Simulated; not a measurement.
**CuI: phonon calculation**

CuI (P6₃mc, 4 atoms in the cell), computed with DFT, r2SCAN, PAW with the program's default frozen-core files, scalar-relativistic; harmonic phonons by finite displacements, no spin polarisation.

The structure derives from an entry of the Crystallography Open Database. It belongs to a series of runs on one base structure; here: zone-centre phonons by PAW under 4 GPa.

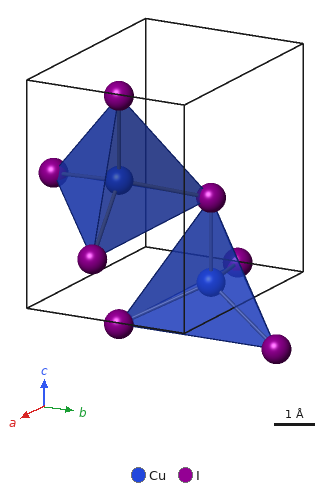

Fig. 1: The structure (polyhedral view of the cell of the calculation, seen at an oblique angle; polyhedra are completed across the faces of the cell).

**Input file**
```yaml
crystal:
  lattice:
    - [4.13373563498, 0.0, 0.0]
    - [-2.06686781749, 3.57992007242, 0.0]
    - [0.0, 0.0, 6.84922830821]
  atoms:
    - { symbol: Cu, position: [0.333333333333, 0.666666666667, 0.007370243278] }
    - { symbol: Cu, position: [0.666666666667, 0.333333333333, 0.507370243278] }
    - { symbol: I, position: [0.333333333333, 0.666666666667, 0.377629756722] }
    - { symbol: I, position: [0.666666666667, 0.333333333333, 0.877629756722] }
kpoints:
  mp_grid: { grid: [6, 6, 4] }
scf:
  occupations: { method: fixed }
hamiltonian:
  xc: r2scan
  pseudopotentials: { kind: paw }
phonons:
  supercell: [1, 1, 1]
```

Hardware: 1 thread of Intel Xeon (Sapphire Rapids), 64 GiB of memory available, shared host.

Run as:
```bash
dft run input.yaml --threads 1 --pin off --max-ram 3072MiB --backend cpu --events-out ev --progress --plain --runs-dir out
```

**The program's output**
```
Engine: dft, x86_64-unknown-linux-gnu
Pseudopotentials: kind: paw
Pseudopotential: Cu, paw, valence charge 19, recommended cutoff 500 eV (meta_gga), Cu.paw
Pseudopotential: I, paw, valence charge 17, recommended cutoff 500 eV (meta_gga), I.paw
Functional definition: r2SCAN
  parameter k0 = 0.174
  parameter k1 = 0.065
  parameter a1 = 4.9479
  exchange = r2scan_x(k0 = k0, k1 = k1, a1 = a1)
  correlation = r2scan_c
Crystal: 4 atoms, lattice volume = 101.358 Å³
Basis set: ecut = 500 eV, 2575 PW (Γ), exchange–correlation on 160×160×250 points (125 copies of the dense FFT grid, shifted against one another)
Bands: 44, of which v1, the nominal top of the filled ones, is band 36 counted from 1 (35 counted from 0)
Symmetry: 12 space group operations
k-points: 21 of 144 (time reversal used)
Non-local potential: Cu, projectors of the file, l = 0: 3, l = 1: 2, l = 2: 3, l = 3: 1
Non-local potential: I, projectors of the file, l = 0: 2, l = 1: 2, l = 2: 2, l = 3: 2
PAW form: soft (Blöchl's): semilocal exchange-correlation on the pseudo side does not see the compensation charge
PAW frozen core: Cu, regenerated for the run's functional (the file was generated under x = pbe(κ = 0.804, μ = 0.2195149727645171), c = pbe(β = 0.06672455060314922))
PAW frozen core: I, regenerated for the run's functional (the file was generated under x = pbe(κ = 0.804, μ = 0.2195149727645171), c = pbe(β = 0.06672455060314922))
PAW one-centre angular grid: Cu, 590 points (default); XC on 160 Gauss nodes
PAW one-centre angular grid: I, 590 points (default); XC on 160 Gauss nodes
Initial density: superposition of atomic densities (neutral atoms: chi_scale 0, normalization atom), corrected by the library's trained network
Initial wavefunctions: pseudopotential atomic-orbital guess
Functional: x = r2scan, c = r2scan; τ floored in thin density (d = 2e-4 eV/Å³)
SCF iter   1: F=—  HF=-28319.235184 eV  |F-HF|=—  |Δ(HF+E_count)|=         —  Δρ=2.36e-2  dr2=3.36e-1  dr2_τ=2.70e-3  ethr=1.77e-3  ⟨swp⟩=5.0  Hψ=3181  notcnv=0  defer=120
preconditioner: auto → Resta (q_TF=auto, 2.577 Å⁻¹)  ε∞=5.8  [insulator: Δε(μ)=2.134 eV  Ē_g=10.147 eV  n_scr=34 (ndim 8)  ℏωp=22.1 eV  f_vac=0.146  ε∞_Penn≈5.8]
SCF iter   2: F=—  HF=-28319.229960 eV  |F-HF|=—  |Δ(HF+E_count)|=   5.22e-3  Δρ=1.19e-2  dr2=7.38e-2  dr2_τ=2.67e-3  ethr=4.66e-4  ⟨swp⟩=2.4  Hψ=1865  notcnv=0  defer=121
SCF iter   3: F=—  HF=-28319.192224 eV  |F-HF|=—  |Δ(HF+E_count)|=   3.77e-2  Δρ=4.85e-3  dr2=1.53e-2  dr2_τ=1.26e-4  ethr=1.03e-4  ⟨swp⟩=2.1  Hψ=1674  notcnv=0  defer=124
SCF iter   4: F=—  HF=-28319.189412 eV  |F-HF|=—  |Δ(HF+E_count)|=   2.81e-3  Δρ=5.93e-4  dr2=2.24e-4  dr2_τ=2.23e-5  ethr=2.13e-5  ⟨swp⟩=2.3  Hψ=1317  notcnv=0  defer=124
SCF iter   5: F=—  HF=-28319.189691 eV  |F-HF|=—  |Δ(HF+E_count)|=   2.79e-4  Δρ=2.14e-4  dr2=3.78e-5  dr2_τ=6.50e-7  ethr=3.11e-7  ⟨swp⟩=2.0  Hψ=1294  notcnv=0  defer=124
SCF iter   6: F=—  HF=-28319.189720 eV  |F-HF|=—  |Δ(HF+E_count)|=   2.90e-5  Δρ=9.81e-5  dr2=5.31e-6  dr2_τ=1.34e-7  ethr=5.25e-8  ⟨swp⟩=2.0  Hψ=1250  notcnv=0  defer=123
SCF iter   7: F=—  HF=-28319.189715 eV  |F-HF|=—  |Δ(HF+E_count)|=   4.97e-6  Δρ=1.78e-5  dr2=2.34e-7  dr2_τ=2.85e-9  ethr=7.37e-9  ⟨swp⟩=2.0  Hψ=1217  notcnv=0  defer=123
SCF iter   8: F=—  HF=-28319.189715 eV  |F-HF|=—  |Δ(HF+E_count)|=   1.32e-7  Δρ=2.02e-6  dr2=5.58e-9  dr2_τ=1.06e-10  ethr=3.26e-10  ⟨swp⟩=2.0  Hψ=1256  notcnv=0  defer=122
SCF iter   9: F=—  HF=-28319.189715 eV  |F-HF|=—  |Δ(HF+E_count)|=   3.26e-9  Δρ=7.10e-7  dr2=5.46e-10  dr2_τ=1.39e-11  ethr=7.75e-12  ⟨swp⟩=2.0  Hψ=1460  notcnv=0  defer=122
SCF iter  10: F=-28319.189715 eV  HF=-28319.189715 eV  |F-HF|=1.09e-11  |Δ(HF+E_count)|=  2.76e-10  Δρ=2.27e-7  dr2=4.43e-11  dr2_τ=1.51e-12  ethr=1.00e-12  ⟨swp⟩=13.6  Hψ=5392  notcnv=0
SCF 1 converged in 10 iterations: F = -28319.189715 eV  dr2 = 4.43e-11
  greatest PAW one-centre occupation: 1.000 electrons in one spin orbital (limit 2), on the Cu atom at site 1 (counted from 0), in its partial waves of l = 0
Initial density: handed on by an earlier stage of this run
Initial wavefunctions: those handed on with the density
iter 1 solved again at ethr=1.00e-12 eV; its pass at ethr=3.10e-3 eV (dr2=4.43e-11 eV) is discarded
SCF iter   1: F=—  HF=-28319.189715 eV  |F-HF|=—  |Δ(HF+E_count)|=         —  Δρ=2.27e-7  dr2=4.43e-11  dr2_τ=1.51e-12  ethr=1.00e-12  ⟨swp⟩=2.6  Hψ=3279  notcnv=0
preconditioner: auto → Resta (q_TF=auto, 2.577 Å⁻¹)  ε∞=6.0  [insulator: Δε(μ)=1.953 eV  Ē_g=9.944 eV  n_scr=34 (ndim 8)  ℏωp=22.1 eV  f_vac=0.147  ε∞_Penn≈6.0]
SCF iter   2: F=-28319.189715 eV  HF=-28319.189715 eV  |F-HF|=7.28e-12  |Δ(HF+E_count)|=  3.64e-12  Δρ=1.38e-7  dr2=1.86e-11  dr2_τ=1.66e-13  ethr=1.00e-12  ⟨swp⟩=4.0  Hψ=2835  notcnv=0
SCF 2 converged in 2 iterations: F = -28319.189715 eV  dr2 = 1.86e-11
Symmetry: 2 space group operations
k-points: 47 of 144 (time reversal used)
iter 1 solved again at ethr=3.72e-9 eV; its pass at ethr=3.10e-3 eV (dr2=2.68e-6 eV) is discarded
SCF iter   1: F=—  HF=-28319.189700 eV  |F-HF|=—  |Δ(HF+E_count)|=         —  Δρ=4.59e-5  dr2=3.29e-6  dr2_τ=2.39e-7  ethr=3.72e-9  ⟨swp⟩=4.0  Hψ=8882  notcnv=0  defer=197
SCF iter   2: F=—  HF=-28319.189700 eV  |F-HF|=—  |Δ(HF+E_count)|=   4.21e-7  Δρ=2.46e-5  dr2=8.30e-7  dr2_τ=2.56e-8  ethr=3.72e-9  ⟨swp⟩=2.0  Hψ=2718  notcnv=0  defer=202
SCF iter   3: F=—  HF=-28319.189700 eV  |F-HF|=—  |Δ(HF+E_count)|=   1.98e-8  Δρ=2.11e-5  dr2=3.07e-7  dr2_τ=2.30e-9  ethr=1.15e-9  ⟨swp⟩=2.0  Hψ=2775  notcnv=0  defer=203
SCF iter   4: F=—  HF=-28319.189700 eV  |F-HF|=—  |Δ(HF+E_count)|=   7.48e-8  Δρ=4.76e-6  dr2=2.88e-8  dr2_τ=2.65e-10  ethr=4.26e-10  ⟨swp⟩=2.0  Hψ=3176  notcnv=0  defer=203
SCF iter   5: F=—  HF=-28319.189700 eV  |F-HF|=—  |Δ(HF+E_count)|=   2.90e-9  Δρ=1.64e-6  dr2=2.26e-9  dr2_τ=1.47e-10  ethr=4.00e-11  ⟨swp⟩=2.0  Hψ=2792  notcnv=0  defer=203
SCF iter   6: F=—  HF=-28319.189700 eV  |F-HF|=—  |Δ(HF+E_count)|=   1.51e-9  Δρ=6.29e-7  dr2=4.19e-10  dr2_τ=7.81e-12  ethr=3.14e-12  ⟨swp⟩=2.0  Hψ=2792  notcnv=0  defer=203
SCF iter   7: F=—  HF=-28319.189700 eV  |F-HF|=—  |Δ(HF+E_count)|=  3.35e-10  Δρ=9.94e-7  dr2=5.94e-10  dr2_τ=4.62e-12  ethr=1.00e-12  ⟨swp⟩=2.0  Hψ=3594  notcnv=0  defer=203
SCF iter   8: F=—  HF=-28319.189700 eV  |F-HF|=—  |Δ(HF+E_count)|=  1.42e-10  Δρ=1.91e-7  dr2=3.83e-11  dr2_τ=4.99e-13  ethr=1.00e-12  ⟨swp⟩=2.0  Hψ=3037  notcnv=0  defer=203
SCF iter   9: F=-28319.189700 eV  HF=-28319.189700 eV  |F-HF|=7.28e-12  |Δ(HF+E_count)|=  3.64e-12  Δρ=4.44e-8  dr2=2.47e-12  dr2_τ=2.77e-14  ethr=1.00e-12  ⟨swp⟩=5.8  Hψ=9551  notcnv=0
SCF 3 converged in 9 iterations: F = -28319.189700 eV  dr2 = 2.47e-12
iter 1 solved again at ethr=6.27e-12 eV; its pass at ethr=3.10e-3 eV (dr2=4.51e-9 eV) is discarded
SCF iter   1: F=—  HF=-28319.189705 eV  |F-HF|=—  |Δ(HF+E_count)|=         —  Δρ=3.04e-6  dr2=5.08e-9  dr2_τ=3.63e-8  ethr=6.27e-12  ⟨swp⟩=3.0  Hψ=7987  notcnv=0  defer=119
SCF iter   2: F=—  HF=-28319.189705 eV  |F-HF|=—  |Δ(HF+E_count)|=   2.23e-8  Δρ=2.34e-6  dr2=2.53e-9  dr2_τ=4.34e-11  ethr=6.27e-12  ⟨swp⟩=2.2  Hψ=3668  notcnv=0  defer=119
SCF iter   3: F=—  HF=-28319.189705 eV  |F-HF|=—  |Δ(HF+E_count)|=  7.09e-10  Δρ=6.48e-7  dr2=1.19e-10  dr2_τ=1.17e-11  ethr=3.51e-12  ⟨swp⟩=2.0  Hψ=3641  notcnv=0  defer=119
SCF iter   4: F=—  HF=-28319.189705 eV  |F-HF|=—  |Δ(HF+E_count)|=  1.38e-10  Δρ=3.70e-7  dr2=4.71e-11  dr2_τ=3.06e-12  ethr=1.00e-12  ⟨swp⟩=1.0  Hψ=1950  notcnv=0  defer=119
SCF iter   5: F=—  HF=-28319.189705 eV  |F-HF|=—  |Δ(HF+E_count)|=  5.46e-11  Δρ=2.52e-7  dr2=3.11e-11  dr2_τ=6.90e-13  ethr=1.00e-12  ⟨swp⟩=1.0  Hψ=1949  notcnv=0  defer=119
SCF iter   6: F=—  HF=-28319.189705 eV  |F-HF|=—  |Δ(HF+E_count)|=  2.91e-11  Δρ=2.05e-7  dr2=2.48e-11  dr2_τ=2.17e-13  ethr=1.00e-12  ⟨swp⟩=1.0  Hψ=1950  notcnv=0  defer=119
SCF iter   7: F=-28319.189705 eV  HF=-28319.189705 eV  |F-HF|=3.64e-12  |Δ(HF+E_count)|=  7.28e-12  Δρ=4.91e-8  dr2=1.98e-12  dr2_τ=1.69e-14  ethr=1.00e-12  ⟨swp⟩=5.0  Hψ=8903  notcnv=0
SCF 4 converged in 7 iterations: F = -28319.189705 eV  dr2 = 1.98e-12
iter 1 solved again at ethr=1.12e-8 eV; its pass at ethr=3.10e-3 eV (dr2=8.07e-6 eV) is discarded
SCF iter   1: F=—  HF=-28319.189692 eV  |F-HF|=—  |Δ(HF+E_count)|=         —  Δρ=6.49e-5  dr2=3.88e-6  dr2_τ=2.28e-7  ethr=1.12e-8  ⟨swp⟩=3.0  Hψ=8689  notcnv=0  defer=271
preconditioner: auto → Resta (q_TF=auto, 2.577 Å⁻¹)  ε∞=6.0  [insulator: Δε(μ)=1.953 eV  Ē_g=9.945 eV  n_scr=34 (ndim 8)  ℏωp=22.1 eV  f_vac=0.147  ε∞_Penn≈6.0]
SCF iter   2: F=—  HF=-28319.189700 eV  |F-HF|=—  |Δ(HF+E_count)|=   7.85e-6  Δρ=3.58e-5  dr2=9.47e-7  dr2_τ=3.15e-8  ethr=5.39e-9  ⟨swp⟩=2.0  Hψ=2703  notcnv=0  defer=226
SCF iter   3: F=—  HF=-28319.189700 eV  |F-HF|=—  |Δ(HF+E_count)|=   1.41e-7  Δρ=2.64e-5  dr2=6.29e-7  dr2_τ=9.57e-9  ethr=1.32e-9  ⟨swp⟩=2.0  Hψ=3556  notcnv=0  defer=226
SCF iter   4: F=—  HF=-28319.189700 eV  |F-HF|=—  |Δ(HF+E_count)|=   7.12e-8  Δρ=4.91e-6  dr2=3.60e-8  dr2_τ=4.60e-10  ethr=8.73e-10  ⟨swp⟩=2.0  Hψ=2593  notcnv=0  defer=226
SCF iter   5: F=—  HF=-28319.189700 eV  |F-HF|=—  |Δ(HF+E_count)|=   7.31e-9  Δρ=1.76e-6  dr2=3.18e-9  dr2_τ=2.14e-10  ethr=5.00e-11  ⟨swp⟩=2.0  Hψ=2795  notcnv=0  defer=226
SCF iter   6: F=—  HF=-28319.189700 eV  |F-HF|=—  |Δ(HF+E_count)|=  2.07e-10  Δρ=9.20e-7  dr2=6.37e-10  dr2_τ=7.23e-12  ethr=4.42e-12  ⟨swp⟩=2.0  Hψ=2663  notcnv=0  defer=226
SCF iter   7: F=—  HF=-28319.189700 eV  |F-HF|=—  |Δ(HF+E_count)|=  4.11e-10  Δρ=1.33e-6  dr2=1.06e-9  dr2_τ=8.10e-12  ethr=1.00e-12  ⟨swp⟩=2.0  Hψ=3644  notcnv=0  defer=226
SCF iter   8: F=—  HF=-28319.189700 eV  |F-HF|=—  |Δ(HF+E_count)|=  2.29e-10  Δρ=2.31e-7  dr2=5.65e-11  dr2_τ=1.11e-12  ethr=1.00e-12  ⟨swp⟩=2.0  Hψ=3206  notcnv=0  defer=226
SCF iter   9: F=-28319.189700 eV  HF=-28319.189700 eV  |F-HF|=0.00e0  |Δ(HF+E_count)|=  1.46e-11  Δρ=5.90e-8  dr2=4.40e-12  dr2_τ=5.53e-14  ethr=1.00e-12  ⟨swp⟩=5.8  Hψ=9305  notcnv=0
SCF 5 converged in 9 iterations: F = -28319.189700 eV  dr2 = 4.40e-12
  greatest PAW one-centre occupation: 1.000 electrons in one spin orbital (limit 2), on the Cu atom at site 0 (counted from 0), in its partial waves of l = 0
iter 1 solved again at ethr=1.00e-12 eV; its pass at ethr=3.10e-3 eV (dr2=5.54e-10 eV) is discarded
SCF iter   1: F=—  HF=-28319.189696 eV  |F-HF|=—  |Δ(HF+E_count)|=         —  Δρ=1.02e-6  dr2=4.40e-10  dr2_τ=5.91e-9  ethr=1.00e-12  ⟨swp⟩=3.0  Hψ=8985  notcnv=0  defer=187
SCF iter   2: F=—  HF=-28319.189696 eV  |F-HF|=—  |Δ(HF+E_count)|=   1.10e-9  Δρ=6.13e-7  dr2=1.88e-10  dr2_τ=2.32e-12  ethr=1.00e-12  ⟨swp⟩=2.0  Hψ=2806  notcnv=0  defer=187
SCF iter   3: F=—  HF=-28319.189696 eV  |F-HF|=—  |Δ(HF+E_count)|=  1.16e-10  Δρ=5.71e-7  dr2=1.94e-10  dr2_τ=1.72e-12  ethr=1.00e-12  ⟨swp⟩=2.0  Hψ=2463  notcnv=0  defer=187
SCF iter   4: F=—  HF=-28319.189696 eV  |F-HF|=—  |Δ(HF+E_count)|=  4.37e-11  Δρ=9.76e-8  dr2=1.13e-11  dr2_τ=1.37e-13  ethr=1.00e-12  ⟨swp⟩=2.0  Hψ=2407  notcnv=0  defer=187
SCF iter   5: F=-28319.189696 eV  HF=-28319.189696 eV  |F-HF|=7.28e-12  |Δ(HF+E_count)|=  3.64e-12  Δρ=3.92e-8  dr2=2.19e-12  dr2_τ=2.27e-14  ethr=1.00e-12  ⟨swp⟩=6.0  Hψ=8265  notcnv=0
SCF 6 converged in 5 iterations: F = -28319.189696 eV  dr2 = 2.19e-12
SCF converged after 2 iterations
Free energy (F): -28319.189715 eV
Harris-Foulkes:  -28319.189715 eV  (|F-HF|=7.28e-12)
Internal energy: -28319.189715 eV  (E = F + TS)
E sigma→0 (E₀):  -28319.189715 eV
Fermi energy:    9.423302 eV
--- Per-component energies (eV) ---
  E_band       = -1734.911424
  E_kinetic    = 981.114646
  E_local      = -14836.019188  (includes V_loc(G=0)·N_el)
  E_nonlocal   = 639.082356
  E_hartree    = 6928.408223
  E_xc         = -406.189322
  E_vxc        = -523.354383  (∫ρ·V_xc dr)
  E_paw        = -13060.153585  (= ΣΔE_a)
  E_vpaw       = -1885.879606  (= ΣTr[D̂ρ^β])
  E_aug_tail   = 0.000242  (compensation charges beyond the density's cutoff)
  E_vtau       = 33.328293  (kinetic-family band-sum trace: ∫τ·v_τ [+ j·A + Jᵃ·Aᵃ] dr)
  E_ewald      = -8564.976977
  E_core_change = -0.456110  (= ΣΔE_core)
  E_smearing   = -0.000000  (= −TS)
  E_closure    = -0.000000  (closes the sum)
  Σ components = -28319.189715   (vs F -28319.189715, Δ=0.00e0)
--- Forces (eV/Å), atoms counted from 1 ---
  atom   1  Cu     0.00000000    -0.00000000    -0.00159262
  atom   2  Cu     0.00000000     0.00000000    -0.00159262
  atom   3  I      0.00000000    -0.00000000     0.00159311
  atom   4  I      0.00000000     0.00000000     0.00159311
  max |Σ_I F_I| component: 9.79e-7 eV/Å
--- Band table (eV; the first three rows and the last of 21) ---
  k-point 0: bands = ["-106.2113", "-106.2113", "-62.0835", "-62.0834", "-62.0773", "-62.0773", "-62.0773", "-62.0773", "-37.5746", "-37.5746", "-37.5697", "-37.5697", "-37.5694", "-37.5694", "-37.5596", "-37.5596", "-37.5592", "-37.5592", "-5.6668", "-4.9444", "2.9499", "5.1179", "5.2094", "5.2094", "5.2349", "5.2349", "7.0831", "7.0831", "7.1987", "7.1987", "7.2052", "8.5466", "8.5466", "9.3232", "9.4233", "9.4233", "11.3767", "12.0005", "14.5787", "14.5787", "14.6469", "15.8684", "15.8684", "17.9370"]
  k-point 1: bands = ["-106.2113", "-106.2113", "-62.0835", "-62.0834", "-62.0773", "-62.0773", "-62.0773", "-62.0773", "-37.5746", "-37.5746", "-37.5696", "-37.5696", "-37.5694", "-37.5694", "-37.5595", "-37.5595", "-37.5593", "-37.5593", "-5.5740", "-5.0657", "3.2632", "4.7970", "5.2089", "5.2089", "5.2267", "5.2267", "7.1069", "7.1069", "7.1905", "7.1905", "7.3716", "8.6571", "8.6571", "8.6596", "9.2759", "9.2759", "12.1153", "12.1533", "14.4746", "14.6773", "14.6773", "15.5468", "15.5468", "17.1237"]
  k-point 2: bands = ["-106.2113", "-106.2113", "-62.0835", "-62.0835", "-62.0773", "-62.0773", "-62.0773", "-62.0773", "-37.5746", "-37.5746", "-37.5695", "-37.5695", "-37.5695", "-37.5695", "-37.5594", "-37.5594", "-37.5594", "-37.5594", "-5.3338", "-5.3338", "4.0243", "4.0243", "5.2135", "5.2135", "5.2135", "5.2135", "7.1561", "7.1561", "7.1561", "7.1561", "7.8625", "7.8625", "8.9486", "8.9486", "8.9486", "8.9486", "12.3973", "12.3973", "15.0176", "15.0176", "15.0176", "15.0176", "15.4383", "15.4383"]
  k-point 20: bands = ["-106.2113", "-106.2113", "-62.0835", "-62.0835", "-62.0773", "-62.0773", "-62.0773", "-62.0773", "-37.5741", "-37.5741", "-37.5696", "-37.5696", "-37.5694", "-37.5694", "-37.5591", "-37.5591", "-37.5591", "-37.5591", "-4.7221", "-4.7221", "3.3179", "3.3179", "4.2379", "4.2379", "5.2913", "5.2913", "7.0418", "7.0418", "7.2012", "7.2012", "7.4015", "7.4015", "7.5325", "7.5325", "8.0843", "8.0843", "13.0727", "13.0727", "14.6082", "14.6082", "15.9715", "15.9715", "17.7137", "17.7137"]
--- Phonons: 4 displaced members + reference (amplitude 0.0025 Å, Σ member SCF iterations 30) ---
  symmetry images taken by strict's conditions (phonons.symmetry_images: auto; settled by no image being taken that strict refuses)
  ASR residual: 1.148e-4 → 0.000e0 eV/Å²; symmetrization residual: 2.791e-4 eV/Å²
  largest component of a force at the reference: 1.6e-3 eV/Å
  ASR residual per site (eV/Å²): 1.15e-4 1.15e-4 6.79e-5 6.79e-5
  Γ frequencies (cm⁻¹): 0.00 0.00 0.00 31.21 31.21 120.92 159.36 159.36 161.76 161.76 165.24 172.91
  density of states and harmonic sums: on the 17×17×9 q-mesh, interpolated from the force constants of a 1×1×1 supercell (no non-analytic term)
  largest difference from the sums on the solved wave vectors: F 5.16e-1 eV, S 7.74e-4 and C_V 2.58e-4 eV/K
  zero-point energy: 0.085004 eV/cell   skipped modes (ω ≤ 0): 3   left out of the sums: 9.61e-5 of the cell's modes: C_V's classical limit lies that fraction below 3 k_B per atom; for a crystal, a wire or a layer, F and S can be off by more, and a phonons.interpolated_qmesh denser along its periods is the remedy for the sampling
```

**Summary**

- outcome: converged
- space group (tolerance 0.01 Å): P6₃mc (186)
- electrons treated: 72
- free energy: −28319.1897 eV
- Fermi energy: 9.423 eV
- gap on the k-point mesh: 1.95 eV
- largest force (length of the vector): 0.002 eV/Å
- wall time: 2.1 min
- peak memory: 0.9 GiB
